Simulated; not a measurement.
# Optical response of CaF2 (Fluorite)

Wanted: where CaF2 (Fluorite) starts to absorb, how strongly, and its refractive index.

Method: DFT, PBE, plane-wave PAW, default files, scalar-relativistic, independent-particle optical response without local fields.

### 1. Starting point

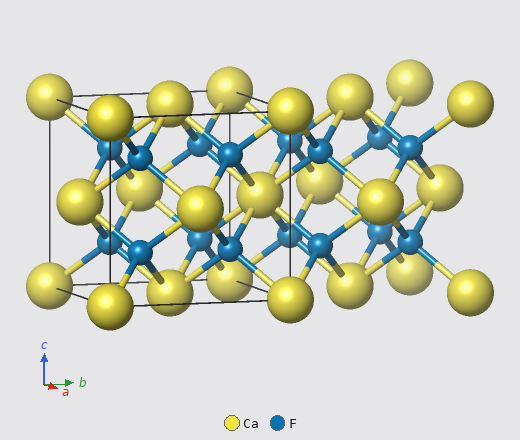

Start, viewed slightly off an axis; calcium yellow, fluorine blue. 1×2×1 cells are drawn. This picture shows the conventional cell, with its axes. Some periodic images of atoms are drawn too.

### 2. Ground state and bands

First the ground state: is it a metal or has it a gap?

This step: DFT, PBE, plane-wave PAW, default files, scalar-relativistic, ground state.

input.yaml

```yaml
crystal:
  lattice:
    - [0.0, 2.731, 2.731]
    - [2.731, 0.0, 2.731]
    - [2.731, 2.731, 0.0]
  atoms:
    - { symbol: Ca, position: [0.0, 0.0, 0.0] }
    - { symbol: F, position: [0.75, 0.75, 0.75] }
    - { symbol: F, position: [0.25, 0.25, 0.25] }
kpoints:
  mp_grid: { grid: [7, 7, 7] }
  band_path:
    path:
      - [[0.0, 0.0, 0.0], [0.5, 0.0, 0.5], [0.5, 0.25, 0.75], [0.375, 0.375, 0.75], [0.0, 0.0, 0.0], [0.5, 0.5, 0.5], [0.625, 0.25, 0.625], [0.5, 0.25, 0.75], [0.5, 0.5, 0.5], [0.375, 0.375, 0.75]]
      - [[0.625, 0.25, 0.625], [0.5, 0.0, 0.5]]
    npoints: 6
scf:
  occupations: { method: fermi_dirac, width: 0.05 }
  n_extra_bands: 7
hamiltonian:
  xc: pbe
  pseudopotentials: { kind: paw }
output:
  forces: true
  stress: true
  populations: true
  write_bands: true
  write_density: true
  write_potential: true
  elf: true
  volumetric_format: npy
```

The run is started by

```console
$ dft run input.yaml --threads 4 --pin off --max-ram 8192MiB --backend cpu --events-out ev --progress --plain --runs-dir out
```

Numbers of over 12 decimals in the logs are rounded to 6 here.

The log of the run:

```text
scf.n_extra_bands = 7 over 12 filled bands (N_el = 24.0): the run solves 19 bands
Engine: dft, x86_64-unknown-linux-gnu
Pseudopotentials: kind: paw
Pseudopotential: Ca, paw, valence charge 10, recommended cutoff 420 eV (normal), Ca.paw
Pseudopotential: F, paw, valence charge 7, recommended cutoff 420 eV (normal), F.paw
Functional definition: PBE
  parameter kappa = 0.804
  parameter beta = 0.066725
  exchange = pbe_x(kappa = kappa, mu = beta*pi^2/3)
  correlation = pbe_c(beta = beta)
Crystal: 3 atoms, lattice volume = 40.738 Å³
Basis set: ecut = 420 eV, 821 PW (Γ), exchange–correlation on 54×54×54 points (8 copies of the dense FFT grid, shifted against one another)
Bands: 19, of which v1, the nominal top of the filled ones, is band 12 counted from 1 (11 counted from 0)
Symmetry: 48 space group operations
Space group: Fm-3m (ITA 225), of the structure as read, at distance tolerance 3.4e-5 Å
k-points: 20 of 343
Non-local potential: Ca, projectors of the file, l = 0: 3, l = 1: 2, l = 2: 2
Non-local potential: F, projectors of the file, l = 0: 2, l = 1: 2, l = 2: 1
PAW form: soft (Blöchl's): semilocal exchange-correlation on the pseudo side does not see the compensation charge
PAW one-centre angular grid: Ca, 110 points (default); XC on 64 Gauss nodes
PAW one-centre angular grid: F, 110 points (default); XC on 64 Gauss nodes
Initial density: superposition of atomic densities (neutral atoms: chi_scale 0, normalization atom), corrected by the library's trained network
Initial wavefunctions: pseudopotential atomic-orbital guess
Functional: x = pbe(κ = 0.804, μ = 0.219515), c = pbe(β = 0.066725)
SCF iter   1: F=—  HF=-3439.803064 eV  |F-HF|=—  |Δ(HF+E_count)|=         —  Δρ=1.45e-3  dr2=6.89e-4  ethr=1.77e-3  ⟨swp⟩=8.0  Hψ=2433  notcnv=0  defer=1
preconditioner: auto → none  [insulator: Δε(μ)=7.337 eV  Ē_g=19.754 eV  σ=0.050 eV  W_gap=1.00  n_scr=14 (ndim 8)  ℏωp=27.3 eV  f_vac=0.118  D(μ)=0.00/eV (n_scr^D=0)  ε∞_Penn≈2.9]
SCF iter   2: F=—  HF=-3439.803758 eV  |F-HF|=—  |Δ(HF+E_count)|=   6.94e-4  Δρ=2.13e-3  dr2=1.35e-3  ethr=2.87e-6  ⟨swp⟩=2.0  Hψ=780  notcnv=0  defer=2
SCF iter   3: F=—  HF=-3439.803434 eV  |F-HF|=—  |Δ(HF+E_count)|=   3.24e-4  Δρ=7.31e-4  dr2=1.90e-4  ethr=2.87e-6  ⟨swp⟩=2.0  Hψ=482  notcnv=0  defer=2
SCF iter   4: F=—  HF=-3439.803425 eV  |F-HF|=—  |Δ(HF+E_count)|=   9.16e-6  Δρ=2.98e-4  dr2=3.38e-5  ethr=7.91e-7  ⟨swp⟩=2.2  Hψ=473  notcnv=0  defer=2
SCF iter   5: F=—  HF=-3439.803161 eV  |F-HF|=—  |Δ(HF+E_count)|=   2.64e-4  Δρ=2.94e-5  dr2=4.18e-7  ethr=1.41e-7  ⟨swp⟩=2.0  Hψ=537  notcnv=0  defer=2
SCF iter   6: F=—  HF=-3439.803161 eV  |F-HF|=—  |Δ(HF+E_count)|=   4.07e-8  Δρ=2.71e-5  dr2=2.83e-7  ethr=4.17e-10  ⟨swp⟩=10.3  Hψ=2359  notcnv=0
SCF iter   7: F=-3439.803161 eV  HF=-3439.803161 eV  |F-HF|=4.80e-8  |Δ(HF+E_count)|=   7.71e-8  Δρ=1.16e-5  dr2=5.27e-8  ethr=4.17e-10  ⟨swp⟩=5.9  Hψ=1943  notcnv=0
SCF 1 converged in 7 iterations: F = -3439.803161 eV  dr2 = 5.27e-8
  greatest PAW one-centre occupation: 0.995 electrons in one spin orbital (limit 2), on the Ca atom at site 0 (counted from 0), in its partial waves of l = 0
NSCF: frozen V_eff on 62 k-points
SCF converged after 7 iterations
Free energy (F): -3439.803161 eV
Harris-Foulkes:  -3439.803161 eV  (|F-HF|=4.80e-8)
Internal energy: -3439.803161 eV  (E = F + TS)
E sigma→0 (E₀):  -3439.803161 eV
Fermi energy:    7.037386 eV
--- Per-component energies (eV) ---
  E_band       = -186.472374
  E_kinetic    = 694.027663
  E_local      = -1788.702822  (includes V_loc(G=0)·N_el)
  E_nonlocal   = 210.129695
  E_hartree    = 636.781893
  E_xc         = -299.062343
  E_vxc        = -378.630941  (∫ρ·V_xc dr)
  E_paw        = -1259.590991  (= ΣΔE_a)
  E_vpaw       = -196.869537  (= ΣTr[D̂ρ^β])
  E_aug_tail   = 0.004107  (compensation charges beyond the density's cutoff)
  E_ewald      = -1633.390363
  E_smearing   = -0.000000  (= −TS)
  E_closure    = 0.000000  (closes the sum)
  Σ components = -3439.803161   (vs F -3439.803161, Δ=0.00e0)
--- Forces (eV/Å), atoms counted from 1 ---
  atom   1  Ca    -0.00000000     0.00000000    -0.00000000
  atom   2  F     -0.00000000     0.00000000    -0.00000000
  atom   3  F     -0.00000000    -0.00000000    -0.00000000
  max |Σ_I F_I| component: 9.25e-18 eV/Å
--- Stress (GPa, compression-positive) ---
        2.203287       0.000000      -0.000000
       -0.000000       2.203287      -0.000000
        0.000000      -0.000000       2.203287
  P = ⅓ Tr σ = 2.2033 GPa (22.033 kbar)
--- Band table (eV; the first three rows and the last of 20) ---
  k-point 0: bands = [... 8 lower, 1.2230, 3.0721, 3.0721, 3.0721, 10.6272, 12.4972, 12.4972, 14.5513, ... 3 higher]
  k-point 1: bands = [... 8 lower, 1.3860, 2.8434, 2.9797, 2.9797, 11.1376, 12.5389, 12.5389, 14.3652, ... 3 higher]
  k-point 2: bands = [... 8 lower, 1.7423, 2.4088, 2.7565, 2.7565, 12.1915, 12.6307, 12.6307, 14.1366, ... 3 higher]
  k-point 19: bands = [... 8 lower, 2.1249, 2.4168, 3.0002, 3.1998, 11.7878, 13.0550, 13.1708, 13.4267, ... 3 higher]
--- Löwdin populations: 3 sites ---
  site symbol       q [e]
     0     Ca      8.2591
     1      F      7.7679
     2      F      7.7679
  spilling = 0.008544 (of n_electrons = 24.000000)
```

The job ended after 0.98 s (4 threads of AMD EPYC 7R43, shared host; peak memory 0.34 GiB; 2.9 s of CPU time).

Numbers from this step:

```
free energy                  : -3439.8032 eV
Fermi energy                 : 7.037 eV
gap by band count            : 7.331 eV
electrons                    : 24
symmetry operations          : 48
pressure                     : 2.203 GPa
gap on the k-mesh            : 7.331 eV
volume                       : 40.74 Å³
gap on the path              : 7.301 eV
least direct gap on the path : 7.555 eV
```

There is a gap, 7.30 eV on the path, so no carriers' term is needed. The cell is left with a pressure of 2.2 GPa, as it stands unrelaxed at this level.

Electronic bands along the path, in eV, zero at the Fermi level; v1 is the highest filled band, c1 the lowest empty one:

| point | v4 | v3 | v2 | v1 | c1 | c2 | c3 | c4 |
| --- | --- | --- | --- | --- | --- | --- | --- | --- |
| Γ | -5.81 | -3.96 | -3.96 | -3.96 | 3.59 | 5.46 | 5.46 | 7.51 |
| X | -5.36 | -4.07 | -4.07 | -3.71 | 4.42 | 5.81 | 6.37 | 7.15 |
| W | -4.75 | -4.75 | -3.99 | -3.80 | 4.74 | 6.04 | 6.22 | 6.22 |
| K | -5.21 | -4.35 | -4.15 | -3.81 | 4.67 | 6.00 | 6.10 | 6.63 |
| Γ | -5.81 | -3.96 | -3.96 | -3.96 | 3.59 | 5.46 | 5.46 | 7.51 |
| L | -5.00 | -4.95 | -4.55 | -4.55 | 5.67 | 5.67 | 6.04 | 7.03 |
| U | -5.21 | -4.35 | -4.15 | -3.81 | 4.67 | 6.00 | 6.10 | 6.63 |
| W | -4.75 | -4.75 | -3.99 | -3.80 | 4.74 | 6.04 | 6.22 | 6.22 |
| L | -5.00 | -4.95 | -4.55 | -4.55 | 5.67 | 5.67 | 6.04 | 7.03 |
| K | -5.21 | -4.35 | -4.15 | -3.81 | 4.67 | 6.00 | 6.10 | 6.63 |
| jump to U | -5.21 | -4.35 | -4.15 | -3.81 | 4.67 | 6.00 | 6.10 | 6.63 |
| X | -5.36 | -4.07 | -4.07 | -3.71 | 4.42 | 5.81 | 6.37 | 7.15 |

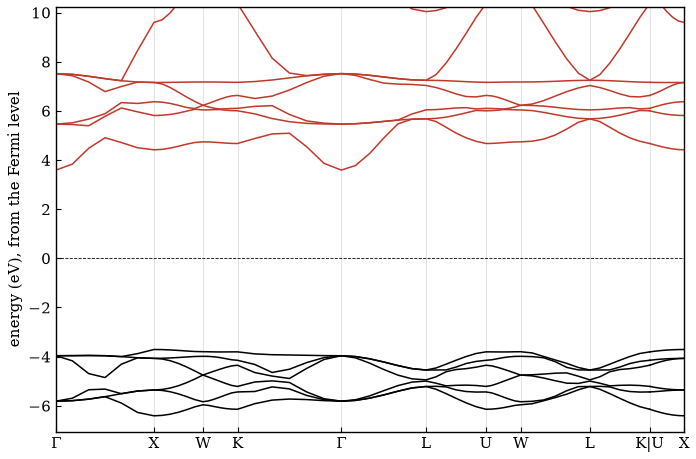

Electronic bands along the path; lines of filled and empty bands in two colours.

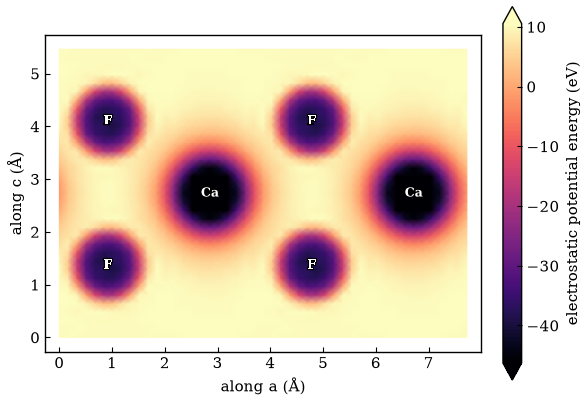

Electrostatic potential energy in the ac plane of a cell with a along [110], b along [-110] and c along [001] of the cube at fractional y = 0.000, with atoms of Ca and F within 0.2 Å of it. With pseudopotentials it is smooth inside the atoms' cores, unlike the true potential. The map starts off the cell's origin, so that atoms lie inside it.

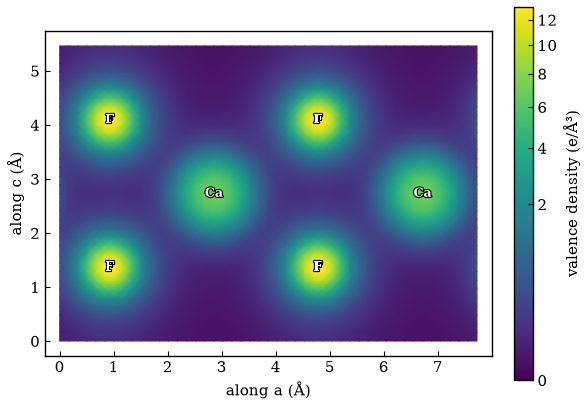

Valence density in the ac plane of a cell with a along [110], b along [-110] and c along [001] of the cube at fractional y = 0.000, with atoms of Ca and F within 0.2 Å of it. It is the smooth field of the valence electrons, not physical close to the nuclei. The map starts off the cell's origin, so that atoms lie inside it. The colour scale is stretched toward low values.

### 3. Spectrum

With the density converged, the vertical transitions are summed over the zone.

This step: DFT, PBE, plane-wave PAW, default files, scalar-relativistic, independent-particle optical response without local fields.

input.yaml, the sections that differ from step 2:

```yaml
kpoints:
  mp_grid: { grid: [7, 7, 7] }
scf:
  occupations: { method: fixed }
output:
  optics:
    e_range: [0, 22]
    de: 0.05
    sigma: 0.15
    nscf_kmesh: { grid: [10, 10, 10] }
    bands: { spectra_wanted_up_to: 22 }
# crystal, hamiltonian: as in step 2
```

The log of the run:

```text
[...]
Crystal: 3 atoms, lattice volume = 40.738 Å³
Basis set: ecut = 420 eV, 821 PW (Γ)
Bands: 16, of which v1, the nominal top of the filled ones, is band 12 counted from 1 (11 counted from 0)
Symmetry: 48 space group operations
[...]
k-points: 20 of 343
[...]
SCF iter   1: F=—  HF=-3439.803160 eV  |F-HF|=—  |Δ(HF+E_count)|=         —  Δρ=8.92e-4  dr2=2.11e-4  ethr=1.77e-3  ⟨swp⟩=4.7  Hψ=1594  notcnv=0  defer=18
[...]
SCF iter  10: F=-3439.803506 eV  HF=-3439.803506 eV  |F-HF|=4.55e-13  |Δ(HF+E_count)|=  9.09e-12  Δρ=7.45e-9  dr2=1.35e-14  ethr=1.00e-12  ⟨swp⟩=4.6  Hψ=1212  notcnv=0
SCF 1 converged in 10 iterations: F = -3439.803506 eV  dr2 = 1.35e-14
[...]
NSCF: frozen V_eff on 47 k-points
[...]
output.optics: what the bands over the 34 summed would add to eps1, eps2 and the energy-loss function is held between a lower and an upper bound (7 Lanczos steps). eps1, eps2 and their loss function (loss_summed_bands) are given on every row as the summed bands alone make them. Along an axis, on a row where the two bounds hold the loss function to about 1 % of the greater of itself and 0.5 % of |1/eps|, its cell (loss_completed) is given, with the completed eps1 and eps2 that it is formed of (a cell that is left empty reads nan in the table and null in the record). The two bounds hold it so along every axis on all 441 rows up to 22.000 eV. [rest of the remark cut]
SCF converged after 10 iterations
Free energy (F): -3439.803506 eV
[...]
Internal energy: -3439.803506 eV  (E = F + TS)
E sigma→0 (E₀):  -3439.803506 eV
Fermi energy:    3.296093 eV
[...]
--- Band table (eV; the first three rows and the last of 20) ---
  k-point 0: bands = [... 8 lower, 1.2227, 3.0717, 3.0717, 3.0717, 10.6274, 12.4977, 12.4977, 14.5524]
  k-point 1: bands = [... 8 lower, 1.3857, 2.8430, 2.9793, 2.9793, 11.1378, 12.5394, 12.5394, 14.3664]
  k-point 2: bands = [... 8 lower, 1.7420, 2.4084, 2.7561, 2.7561, 12.1918, 12.6312, 12.6312, 14.1376]
  k-point 19: bands = [... 8 lower, 2.1246, 2.4165, 2.9998, 3.1994, 11.7881, 13.0555, 13.1719, 13.4278]
```

It took 6.8 s on 4 threads; peak memory 0.67 GiB.

Numbers from this step:

- electronic dielectric constant ε∞, mean over x, y and z (by symmetry where fewer were run): 2.371
- absorption onset, first axis (α over 10⁴ cm⁻¹, or the direct gap if that lies higher): 7.556 eV
- main peak of Im epsilon, first axis: 10.73 eV
- centre of weight of the strongest loss peak in the window: 13.15 eV
- least direct gap on the mesh: 7.556 eV
- bands summed: 34
- spectra valid up to: 34.37 eV
- program's estimate of the k-sum error in Im epsilon: 0.16 %
- electrons in the f-sum: 12.84

The Im ε, any direction has structure finer than the step of the table below, so its rows give means over 2 eV, whole bins alone (the curve runs from 0 to 22 eV). Peaks (eV: height): 10.8: 5.23.

The Im ε, any direction by photon energy; means over each step:

| photon energy (eV) | Im ε, any direction |
| --- | --- |
| 6 | 0 |
| 8 | 0.321 |
| 10 | 3.50 |
| 12 | 2.17 |
| 14 | 0.345 |
| 16 | 0.600 |
| 18 | 0.604 |
| 20 | 0.629 |

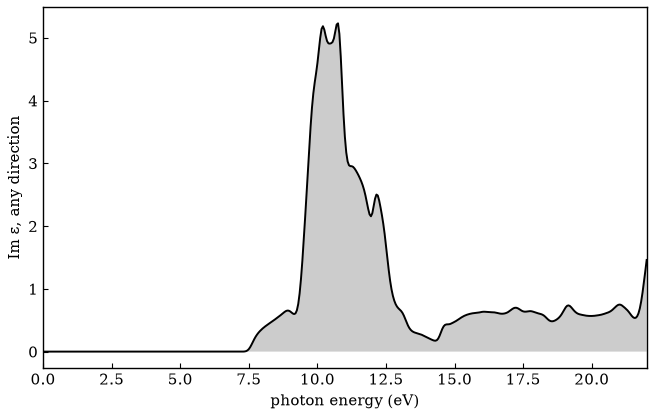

Im ε, any direction, plotted against photon energy.

The Re ε, any direction by photon energy:

| photon energy (eV) | Re ε, any direction |
| --- | --- |
| 0 | 2.37 |
| 1 | 2.38 |
| 2 | 2.40 |
| 3 | 2.45 |
| 4 | 2.52 |
| 5 | 2.62 |
| 6 | 2.79 |
| 7 | 3.09 |
| 8 | 3.63 |
| 9 | 4.22 |
| 10 | 4.59 |
| 11 | -0.0991 |
| 12 | 0.360 |
| 13 | 0.0155 |
| 14 | 0.866 |
| 15 | 1.39 |
| 16 | 1.42 |
| 17 | 1.50 |
| 18 | 1.44 |
| 19 | 1.71 |
| 20 | 1.70 |
| 21 | 1.90 |
| 22 | 2.82 |

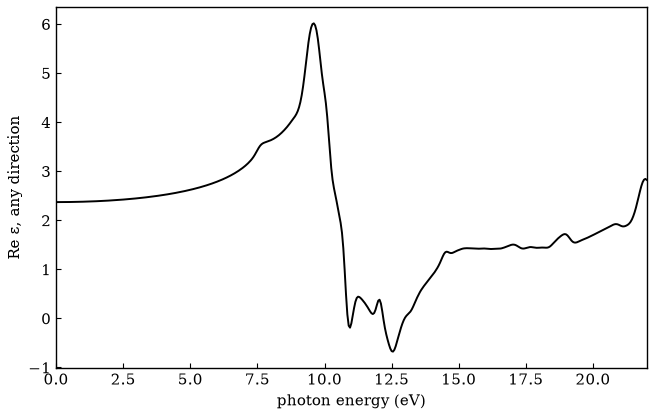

Re ε, any direction against photon energy.

Values under 1 per cm are given as 1. Table of absorption coefficient, any direction by photon energy:

| photon energy (eV) | absorption coefficient, any direction (1/cm) |
| --- | --- |
| 0.00 | 1 |
| 2.00 | 1 |
| 4.00 | 1 |
| 6.00 | 1 |
| 8.00 | 78103 |
| 10.00 | 9.9e5 |
| 12.00 | 1.2e6 |
| 14.00 | 1.7e5 |
| 16.00 | 4.2e5 |
| 18.00 | 4.6e5 |
| 20.00 | 4.4e5 |
| 22.00 | 9.4e5 |

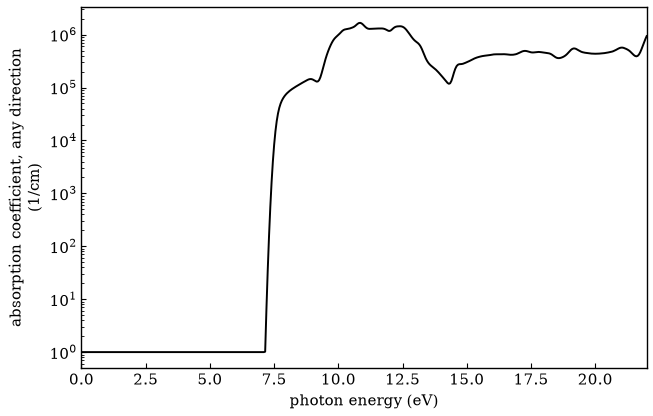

Absorption coefficient, any direction, plotted against photon energy.

The loss function −Im 1/ε at q → 0, any direction has structure finer than the step of the table below, so its rows give means over 2 eV, whole bins alone (the curve runs from 0 to 22 eV). Peaks (eV: height): 13.2: 1.86.

Loss function −Im 1/ε at q → 0, any direction against energy loss; means over each step:

| energy loss (eV) | loss function −Im 1/ε at q → 0, any direction |
| --- | --- |
| 6 | 0 |
| 8 | 0.0216 |
| 10 | 0.114 |
| 12 | 0.538 |
| 14 | 0.619 |
| 16 | 0.249 |
| 18 | 0.232 |
| 20 | 0.188 |

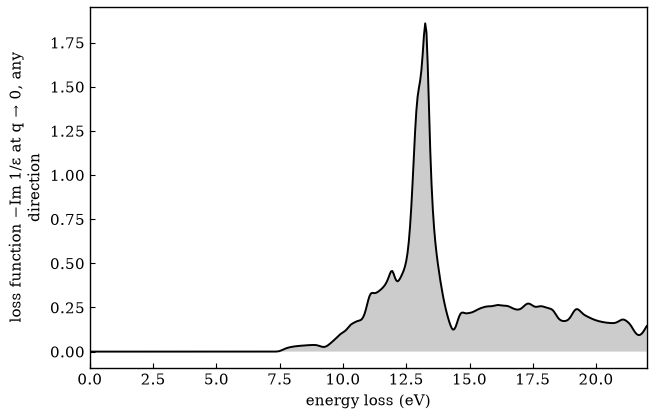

Loss function −Im 1/ε at q → 0, any direction, plotted against energy loss.

Table of refractive index n and extinction k by photon energy:

| photon energy (eV) | n | k |
| --- | --- | --- |
| 0 | 1.54 | 0 |
| 1 | 1.54 | 0 |
| 2 | 1.55 | 0 |
| 3 | 1.56 | 0 |
| 4 | 1.59 | 0 |
| 5 | 1.62 | 0 |
| 6 | 1.67 | 0 |
| 7 | 1.76 | 0 |
| 8 | 1.91 | 0.0963 |
| 9 | 2.06 | 0.156 |
| 10 | 2.36 | 0.976 |
| 11 | 1.29 | 1.33 |
| 12 | 1.14 | 0.968 |
| 13 | 0.585 | 0.572 |
| 14 | 0.938 | 0.120 |
| 15 | 1.20 | 0.198 |
| 16 | 1.22 | 0.259 |
| 17 | 1.25 | 0.257 |
| 18 | 1.23 | 0.251 |
| 19 | 1.33 | 0.252 |
| 20 | 1.32 | 0.215 |
| 21 | 1.40 | 0.267 |
| 22 | 1.73 | 0.421 |

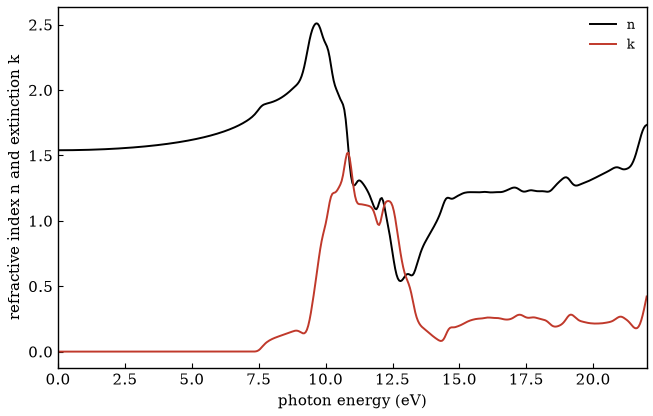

Refractive index n and extinction k against photon energy.

(Continued in part 2 of 2.)

[Logs are printed without paths, hosts, clocks, repeated set-up lines and the standing remarks that a program may print on its own settings, such as how far it seeks lower states.]

[Hosts, paths, dates, database ids (printed as entryN), source tags and the programs' standing remarks are cut or masked in the printed files.]
